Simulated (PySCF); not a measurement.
# CH4O3S: NMR shifts, electronic excitations and K edges in gas and solvents, part 2 of 2

PySCF 2.14.0. Atoms count from 0. Earlier steps stand in the parts before.

**8. Excited states and response: B3LYP/def2-SVPD**

The job: settings as JSON, then the geometry in Å.

```
{"job": {"kind": "uv", "xc": "B3LYP", "basis": "def2-SVPD", "dynamic": true, "nstates": 6, "ntriplets": 0}, "charge": 0, "multiplicity": 1}
C     -1.143963    -0.345730    -0.093202
S      0.620555    -0.491754    -0.094670
O      1.025631    -1.164637    -1.306656
O      1.069507    -0.932579     1.214904
O      1.037956     1.076374    -0.225757
H     -1.448866     0.254195     0.772339
H     -1.454685     0.118698    -1.036690
H     -1.540105    -1.366829    -0.017373
H      1.536865     1.295407     0.576652
```

Method: TDDFT B3LYP/def2-SVPD, vertical, gas phase, core orbitals frozen in the response.

The log of the run:

```text
coarse grid: 8448 points
cycle   1  E = -663.6472666813  dE =  1.350e+00  |g| = 1.232e+00  |ddm| = 3.750e+00
cycle   2  E = -662.9011455431  dE =  7.461e-01  |g| = 2.339e+00  |ddm| = 3.125e+00
cycle   3  E = -663.9186469898  dE = -1.018e+00  |g| = 2.760e-01  |ddm| = 2.159e+00
cycle   4  E = -663.9320558088  dE = -1.341e-02  |g| = 1.148e-01  |ddm| = 3.331e-01
cycle   5  E = -663.9342157634  dE = -2.160e-03  |g| = 3.562e-02  |ddm| = 1.065e-01
cycle   6  E = -663.9345066804  dE = -2.909e-04  |g| = 6.190e-03  |ddm| = 3.891e-02
cycle   7  E = -663.9345119227  dE = -5.242e-06  |g| = 3.666e-03  |ddm| = 7.631e-03
cycle   8  E = -663.9345144241  dE = -2.501e-06  |g| = 6.927e-04  |ddm| = 3.341e-03
final grid: 78072 points
cycle   9  E = -664.0285729651  dE = -1.929e-05  |g| = 4.278e-03  |ddm| = 4.276e-02
cycle  10  E = -664.0285669651  dE =  6.000e-06  |g| = 6.850e-03  |ddm| = 1.107e-02
cycle  11  E = -664.0285769069  dE = -9.942e-06  |g| = 1.107e-03  |ddm| = 6.592e-03
cycle  12  E = -664.0285771439  dE = -2.370e-07  |g| = 2.110e-04  |ddm| = 1.064e-03
cycle  13  E = -664.0285771497  dE = -5.881e-09  |g| = 1.248e-04  |ddm| = 2.648e-04
cycle  14  E = -664.0285771526  dE = -2.864e-09  |g| = 2.232e-05  |ddm| = 1.142e-04
cycle  15  E = -664.0285771527  dE = -6.639e-11  |g| = 1.316e-05  |ddm| = 2.822e-05
converged SCF energy = -664.0285771527

Static polarisability (au): isotropic 45.132, principal 42.828 45.150 47.419

Singlet excitations
state   eV       nm        f      main configurations
  1   7.4780    165.8   0.00484   H->L 0.97
  2   7.9367    156.2   0.05866   H-1->L 0.85, H-2->L 0.12
  3   7.9933    155.1   0.00423   H-2->L 0.82, H-1->L 0.13
  4   8.2926    149.5   0.00854   H->L+1 0.62, H->L+2 0.20
  5   8.5298    145.4   0.01814   H-3->L 0.75, H-1->L+1 0.11
  6   8.6746    142.9   0.00403   H->L+2 0.50, H->L+1 0.30
```

It took 31 s on 1 thread, shared host.

The orbitals next to the gap, with their largest atomic shares:

| orbital | eV | atoms |
| --- | --- | --- |
| HOMO−3 | -10.02 | O3 31 %, O4 28 %, O2 23 % |
| HOMO−2 | -9.42 | O3 41 %, O2 37 %, S1 8 % |
| HOMO−1 | -9.33 | O2 34 %, O3 29 %, C0 14 % |
| HOMO | -8.94 | O2 42 %, O3 41 %, O4 9 % |
| LUMO | -0.47 | S1 32 %, O4 20 %, H8 14 % |
| LUMO+1 | 0.43 | S1 32 %, O4 12 %, C0 11 % |
| LUMO+2 | 0.83 | S1 33 %, O4 17 %, H7 16 % |

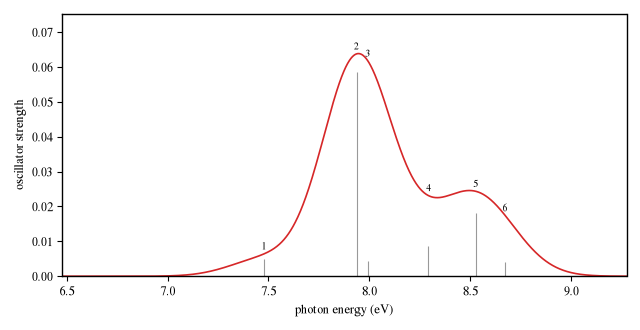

Absorption spectrum from the 6 singlet states computed; above the last one it falls off for lack of states. Lines are broadened to a width of 0.40 eV (Gaussian).

Further results of this job:

| property | computed |
| --- | --- |
| dipole moment (D) | 3.71 |
| polarisability (Å³) | 6.69 |
| HOMO–LUMO gap (eV) | 8.47 |
| −ε(HOMO) (eV) | 8.94 |
| C6 with itself (au) | 963 |

**9. Excited states and response: B3LYP/def2-SVPD in chloroform**

The job, as its differences from that of step 8:

```diff
@@ -1,2 +1,2 @@
-{"job": {"kind": "uv", "xc": "B3LYP", "basis": "def2-SVPD", "dynamic": true, "nstates": 6, "ntriplets": 0}, "charge": 0, "multiplicity": 1}
+{"job": {"kind": "uv", "xc": "B3LYP", "basis": "def2-SVPD", "solvent": "chloroform", "nstates": 6, "ntriplets": 0}, "charge": 0, "multiplicity": 1}
 C     -1.143963    -0.345730    -0.093202
```

Level: TDDFT B3LYP/def2-SVPD, vertical, IEF-PCM chloroform (non-equilibrium linear response), core orbitals frozen in the response.

The log of the run:

```text
coarse grid: 8448 points
cycle   1  E = -663.6722387775  dE =  1.325e+00  |g| = 1.215e+00  |ddm| = 3.750e+00
cycle   2  E = -663.0518072282  dE =  6.204e-01  |g| = 2.186e+00  |ddm| = 2.932e+00
cycle   3  E = -663.9373159878  dE = -8.855e-01  |g| = 2.174e-01  |ddm| = 1.961e+00
cycle   4  E = -663.9453980824  dE = -8.082e-03  |g| = 9.817e-02  |ddm| = 2.710e-01
cycle   5  E = -663.9470137420  dE = -1.616e-03  |g| = 2.825e-02  |ddm| = 8.945e-02
cycle   6  E = -663.9471960839  dE = -1.823e-04  |g| = 3.431e-03  |ddm| = 3.121e-02
cycle   7  E = -663.9471981648  dE = -2.081e-06  |g| = 1.577e-03  |ddm| = 4.925e-03
final grid: 78072 points
cycle   8  E = -664.0412008235  dE = -1.854e-05  |g| = 4.893e-03  |ddm| = 4.232e-02
cycle   9  E = -664.0411918301  dE =  8.993e-06  |g| = 8.303e-03  |ddm| = 1.227e-02
cycle  10  E = -664.0412058150  dE = -1.398e-05  |g| = 1.130e-03  |ddm| = 7.337e-03
cycle  11  E = -664.0412060706  dE = -2.556e-07  |g| = 1.721e-04  |ddm| = 1.129e-03
cycle  12  E = -664.0412060740  dE = -3.380e-09  |g| = 1.188e-04  |ddm| = 2.422e-04
cycle  13  E = -664.0412060766  dE = -2.610e-09  |g| = 1.722e-05  |ddm| = 1.063e-04
cycle  14  E = -664.0412060767  dE = -3.092e-11  |g| = 1.138e-05  |ddm| = 2.258e-05
converged SCF energy = -664.0412060767

Static polarisability (au): isotropic 54.282, principal 51.891 54.591 56.366

Singlet excitations
state   eV       nm        f      main configurations
  1   7.8084    158.8   0.01124   H->L 0.97
  2   8.1798    151.6   0.08729   H-1->L 0.95
  3   8.3112    149.2   0.00725   H-2->L 0.90
  4   8.5393    145.2   0.01681   H->L+1 0.59, H->L+2 0.15, H-2->L+1 0.10
  5   8.7335    142.0   0.00928   H-3->L 0.53, H-1->L+1 0.30, H-1->L+2 0.12
  6   8.8715    139.8   0.08992   H-1->L+1 0.41, H-3->L 0.40, H-1->L+2 0.09
```

Wall time 27 s (1 thread, shared host).

In short: HOMO -9.02 eV, LUMO -0.17 eV; lowest singlet 7.81 eV.

**10. TDDFT and polarisability: B3LYP/def2-SVPD in tetrahydrofuran**

The job, as its differences from that of step 9:

```diff
@@ -1,2 +1,2 @@
-{"job": {"kind": "uv", "xc": "B3LYP", "basis": "def2-SVPD", "solvent": "chloroform", "nstates": 6, "ntriplets": 0}, "charge": 0, "multiplicity": 1}
+{"job": {"kind": "uv", "xc": "B3LYP", "basis": "def2-SVPD", "solvent": "tetrahydrofuran", "nstates": 6, "ntriplets": 0}, "charge": 0, "multiplicity": 1}
 C     -1.143963    -0.345730    -0.093202
```

Method: TDDFT B3LYP/def2-SVPD, vertical, IEF-PCM tetrahydrofuran (non-equilibrium linear response), core orbitals frozen in the response.

The log of the run:

```text
coarse grid: 8448 points
cycle   1  E = -663.6755044808  dE =  1.322e+00  |g| = 1.213e+00  |ddm| = 3.750e+00
cycle   2  E = -663.0683040587  dE =  6.072e-01  |g| = 2.169e+00  |ddm| = 2.911e+00
cycle   3  E = -663.9397226302  dE = -8.714e-01  |g| = 2.110e-01  |ddm| = 1.940e+00
cycle   4  E = -663.9473043158  dE = -7.582e-03  |g| = 9.644e-02  |ddm| = 2.645e-01
cycle   5  E = -663.9488678396  dE = -1.564e-03  |g| = 2.753e-02  |ddm| = 8.773e-02
cycle   6  E = -663.9490405380  dE = -1.727e-04  |g| = 3.253e-03  |ddm| = 3.049e-02
cycle   7  E = -663.9490425072  dE = -1.969e-06  |g| = 1.340e-03  |ddm| = 4.716e-03
final grid: 78072 points
cycle   8  E = -664.0430375434  dE = -1.896e-05  |g| = 4.621e-03  |ddm| = 4.222e-02
cycle   9  E = -664.0430305780  dE =  6.965e-06  |g| = 7.462e-03  |ddm| = 1.166e-02
cycle  10  E = -664.0430420979  dE = -1.152e-05  |g| = 1.045e-03  |ddm| = 6.802e-03
cycle  11  E = -664.0430423111  dE = -2.132e-07  |g| = 1.657e-04  |ddm| = 1.034e-03
cycle  12  E = -664.0430423141  dE = -3.048e-09  |g| = 1.161e-04  |ddm| = 2.326e-04
cycle  13  E = -664.0430423166  dE = -2.496e-09  |g| = 1.571e-05  |ddm| = 1.031e-04
cycle  14  E = -664.0430423166  dE = -2.797e-11  |g| = 1.090e-05  |ddm| = 2.108e-05
converged SCF energy = -664.0430423166

Static polarisability (au): isotropic 55.874, principal 53.510 56.199 57.912

Singlet excitations
state   eV       nm        f      main configurations
  1   7.8462    158.0   0.01184   H->L 0.96
  2   8.2078    151.1   0.08664   H-1->L 0.95
  3   8.3476    148.5   0.00788   H-2->L 0.90
  4   8.5698    144.7   0.01699   H->L+1 0.59, H->L+2 0.13, H-2->L+1 0.10
  5   8.7540    141.6   0.00800   H-3->L 0.50, H-1->L+1 0.33, H-1->L+2 0.11
  6   8.8942    139.4   0.09091   H-3->L 0.43, H-1->L+1 0.40
```

Run time: 27 s. Hardware: 1 thread, shared host.

Key values: HOMO -9.03 eV, LUMO -0.14 eV; lowest singlet 7.85 eV.

**11. K-edge absorption: BHandHLYP/def2-SVPD+aug-pcX-1+pcseg-1**

The job, as its differences from that of step 10:

```diff
@@ -1,2 +1,2 @@
-{"job": {"kind": "uv", "xc": "B3LYP", "basis": "def2-SVPD", "solvent": "tetrahydrofuran", "nstates": 6, "ntriplets": 0}, "charge": 0, "multiplicity": 1}
+{"job": {"kind": "xas", "xc": "BHandHLYP", "basis": {"default": "aug-pcX-1", "H": "pcseg-1", "S": "def2-SVPD"}}, "charge": 0, "multiplicity": 1}
 C     -1.143963    -0.345730    -0.093202
```

Method: core-valence-separated TDA BHandHLYP/aug-pcX-1 H:pcseg-1 S:def2-SVPD, K edges, non-relativistic, gas phase.

The log of the run:

```text
coarse grid: 8448 points
cycle   1  E = -663.7353070843  dE =  1.380e+00  |g| = 1.123e+00  |ddm| = 3.300e+00
cycle   2  E = -663.5671042888  dE =  1.682e-01  |g| = 1.517e+00  |ddm| = 1.873e+00
cycle   3  E = -663.9612404867  dE = -3.941e-01  |g| = 1.248e-01  |ddm| = 1.126e+00
cycle   4  E = -663.9634043916  dE = -2.164e-03  |g| = 6.249e-02  |ddm| = 1.149e-01
cycle   5  E = -663.9640473198  dE = -6.429e-04  |g| = 1.052e-02  |ddm| = 4.566e-02
cycle   6  E = -663.9640684629  dE = -2.114e-05  |g| = 2.943e-03  |ddm| = 1.048e-02
cycle   7  E = -663.9640702962  dE = -1.833e-06  |g| = 9.801e-04  |ddm| = 2.744e-03
final grid: 78072 points
cycle   8  E = -664.0179724710  dE = -6.098e-05  |g| = 2.656e-03  |ddm| = 1.781e-02
cycle   9  E = -664.0179724437  dE =  2.732e-08  |g| = 2.260e-03  |ddm| = 3.440e-03
cycle  10  E = -664.0179733700  dE = -9.263e-07  |g| = 7.137e-04  |ddm| = 1.914e-03
cycle  11  E = -664.0179734459  dE = -7.592e-08  |g| = 2.521e-04  |ddm| = 5.782e-04
cycle  12  E = -664.0179734588  dE = -1.291e-08  |g| = 3.486e-05  |ddm| = 1.999e-04
cycle  13  E = -664.0179734591  dE = -2.467e-10  |g| = 2.063e-05  |ddm| = 3.546e-05
converged SCF energy = -664.0179734591

C K edge
   eV          f      from atoms
  286.212   0.05621   C0
  286.629   0.00172   C0
  287.229   0.03024   C0
  287.309   0.03441   C0
  288.130   0.00445   C0
  288.469   0.00844   C0
  289.198   0.00020   C0
  289.428   0.00591   C0

O K edge
   eV          f      from atoms
  532.536   0.03412   O2
  532.573   0.03324   O3
  532.865   0.02784   O2
  532.983   0.02604   O3
  533.115   0.03954   O4
  533.468   0.03166   O4
  533.901   0.01434   O3
  533.973   0.02547   O2
  534.181   0.02360   O3
  534.329   0.01365   O2
  534.940   0.00302   O3
  535.041   0.00095   O2
  535.081   0.00275   O2
  535.102   0.00224   O3
  535.409   0.00122   O3
  535.416   0.00125   O2
```

Run time: 22 s. Hardware: 1 thread, shared host.

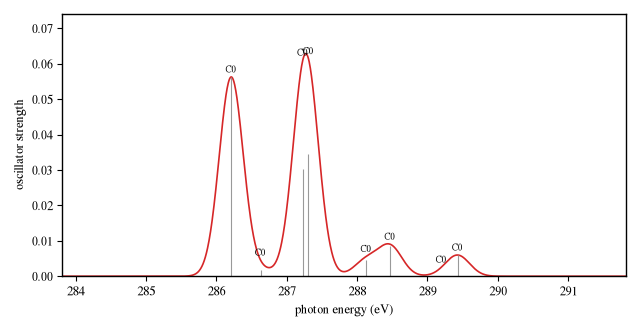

The C K edge. Lines are broadened to a width of 0.40 eV (Gaussian).

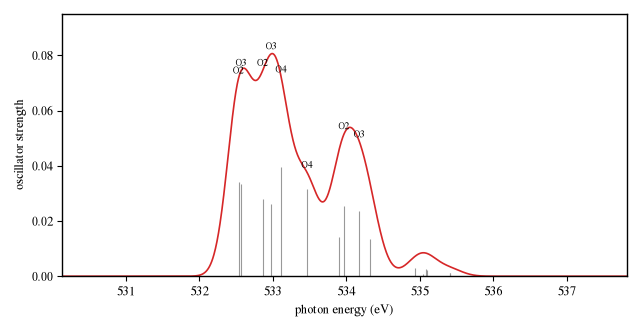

The O K edge. Lines are broadened to a width of 0.40 eV (Gaussian).

**12. Run by run: NMR shifts**

Shifts (ppm), means over like atoms, with basis size and wall time:

| run | C0 | H8 | H5 | S1 | O2 | O4 | functions | time |
| --- | --- | --- | --- | --- | --- | --- | --- | --- |
| PBE0/pcSseg-1 in chloroform | 45.3 | 5.21 | 3.06 | 329 | 250.5 | 223.4 | 112 | 21 s |
| PBE0/pcSseg-1 in tetrahydrofuran | 45.5 | 5.32 | 3.10 | 330 | 249.6 | 224.0 | 112 | 14 s |
| PBE0/pcSseg-1 in water | 45.8 | 5.51 | 3.16 | 332 | 248.1 | 224.9 | 112 | 16 s |
| WP04/pcSseg-1 in chloroform | 47.6 | 5.48 | 3.14 | 328 | 241.8 | 216.0 | 112 | 16 s |
| wB97X-D/pcSseg-1 in chloroform | 46.5 | 5.27 | 3.07 | 333 | 245.7 | 220.1 | 112 | 21 s |
| measured | 39.6 | – | – | – | – | – | – | – |

Measured: solution, not stated per compound (mostly CDCl3 or CCl4); Pretsch, Buehlmann, Badertscher, Structure Determination of Organic Compounds, 4th ed. (2009).

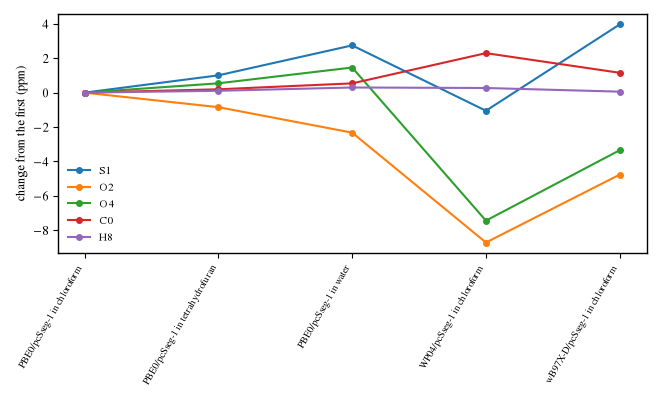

How five of the tabulated atoms move from run to run.

**13. Run by run: electronic excitations**

Excitations and ground-state properties, with basis size and wall time:

| run | lowest singlet (eV) | brightest (eV) | f | gap (eV) | α (Å³) | μ (D) | functions | time |
| --- | --- | --- | --- | --- | --- | --- | --- | --- |
| B3LYP/def2-SVPD | 7.48 | 7.94 | 0.059 | 8.47 | 6.69 | 3.71 | 148 | 31 s |
| B3LYP/def2-SVPD in chloroform | 7.81 | 8.87 | 0.090 | 8.85 | 8.04 | 4.46 | 148 | 27 s |
| B3LYP/def2-SVPD in tetrahydrofuran | 7.85 | 8.89 | 0.091 | 8.89 | 8.28 | 4.58 | 148 | 27 s |

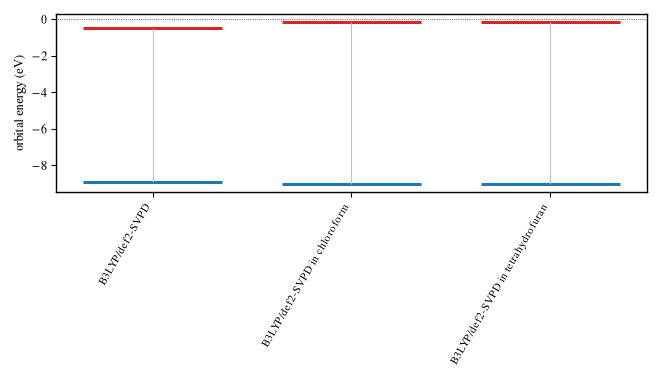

HOMO (blue) and LUMO (red) run by run.

The continuum's effect on the ground state:

| solvent | ε | polarisation energy (Eh) | μ (D) |
| --- | --- | --- | --- |
| chloroform | 4.71 | -0.0141 | 4.46 |
| tetrahydrofuran | 7.43 | -0.0165 | 4.58 |

**14. Outcome**

The summary covers parts 1 to 2.

```
                                                                           quantity                                                  value
                                                                        point group                                                     C1
                                               rotational constants (main isotopes)                                   4.76, 4.51, 4.40 GHz
                                 13C shifts against TMS (PBE0/pcSseg-1, chloroform)                                               45.3 ppm
 1H shifts against TMS (PBE0/pcSseg-1, chloroform, means over atoms taken as alike)                                         5.21, 3.06 ppm
                                 33S shifts against CS2 (PBE0/pcSseg-1, chloroform)                                                329 ppm
17O shifts against H2O (PBE0/pcSseg-1, chloroform, means over atoms taken as alike)                                       250.5, 223.4 ppm
                                           measured, and computed on the same scale                                    C0 δ 39.6, 45.3 ppm
                                                   lowest singlet (B3LYP/def2-SVPD)                            7.48 eV (166 nm), f = 0.005
                                           brightest single state of those computed                            state 2, 7.94 eV, f = 0.059
                                                                           C K edge  first line 286.21 eV, strongest 286.21 eV (f = 0.056)
                                                                           O K edge  first line 532.54 eV, strongest 533.12 eV (f = 0.040)
                                      range of the shift of S1 (PBE0/pcSseg-1 runs)                                         329 to 332 ppm
                                                        range of the lowest singlet                                        7.48 to 7.85 eV
```

What this shows: Over 7 steps the energy fell by 0.076 eV; of the close pairs, S1–O3 changed most, 1.431 to 1.453 Å. At PBE0/pcSseg-1: The largest span, 308 ppm, is at S1, where the paramagnetic term is -885 ppm. The one measured 13C shift is missed by +5.7 ppm (computed less measured, unscaled). Vibration and temperature are missing from the calculation, and it holds one conformer, so part of the miss against the measured shifts is not the functional's. The first singlet state (HOMO→LUMO 0.97) lies at 7.48 eV and is weak; of the 6 states computed, the strongest absorption comes from state 2 at 7.94 eV. At the C edge the strongest single line lifts a 1s electron of C0 into several orbitals, led by LUMO+10 (weight 0.39), and it is the first line. Absolute edge energies from this method are off by several eV; spacings are better. At one level, PBE0/pcSseg-1: Across the 3 runs the shift of S1 moves most, between 329 (PBE0/pcSseg-1 in chloroform) and 332 ppm (PBE0/pcSseg-1 in water). The continuum holds electrostatics alone: no hydrogen bonds to the solvent, and the gas-phase geometry is kept.
